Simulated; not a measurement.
# GaAs: gap against strain, [100]

GaAs, cubic, space group F4̄3m (No. 216), with a = 5.654 Å. The crystal was stretched or squeezed along [100] and left free in the directions perpendicular to that; bands by Quantum ESPRESSO with PBE and spin–orbit coupling. The gap is that between the band edges, searched over the whole zone.

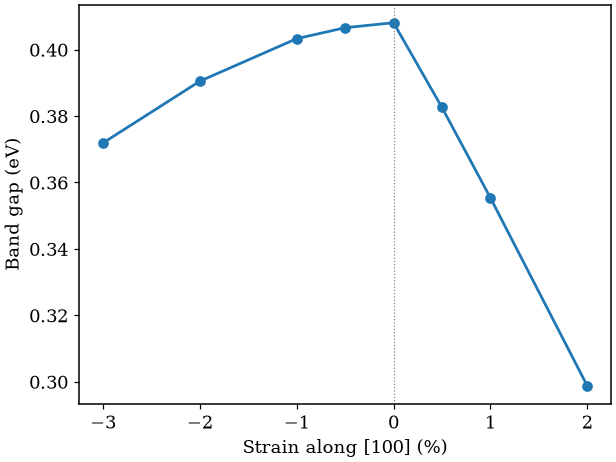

The gap is 0.41 eV without strain. At 0.5 % of compression it narrows by 2 meV, at 0.5 % of stretching it narrows by 26 meV. The two slopes differ since strain splits band edges that are degenerate in the cubic crystal. PBE as a rule gives gaps that are too small; their change with strain is more reliable.

Values given without a source come from calculations.

Measured cost of this study's runs, whether or not they are used above (Quantum ESPRESSO's pw.x, PBE, spin-orbit, GaAs, 2 atoms, cutoff 84 Ry), all on 4 MPI ranks of Arm Neoverse V2, shared host:

| run | k-mesh | dense mesh | runs | wall time |
| --- | --- | --- | --- | --- |
| SCF | 6×6×6 | – | 1 | 16 s |
| SCF | 8×8×8 | – | 16 | 40 s to 2.3 min each |
| states at fixed density | 12×12×12 | 12×12×12 | 1 | 61 s |
| bands at fixed density | – | – | 18 | 18 s to 3.2 min each |
| states at fixed density | 8×8×8 | 8×8×8 | 7 | 79 to 87 s each |

Each time is that of one step. Some steps read the files of earlier runs, which need not all be listed here.

[This study's Quantum ESPRESSO runs used version 7.5.]
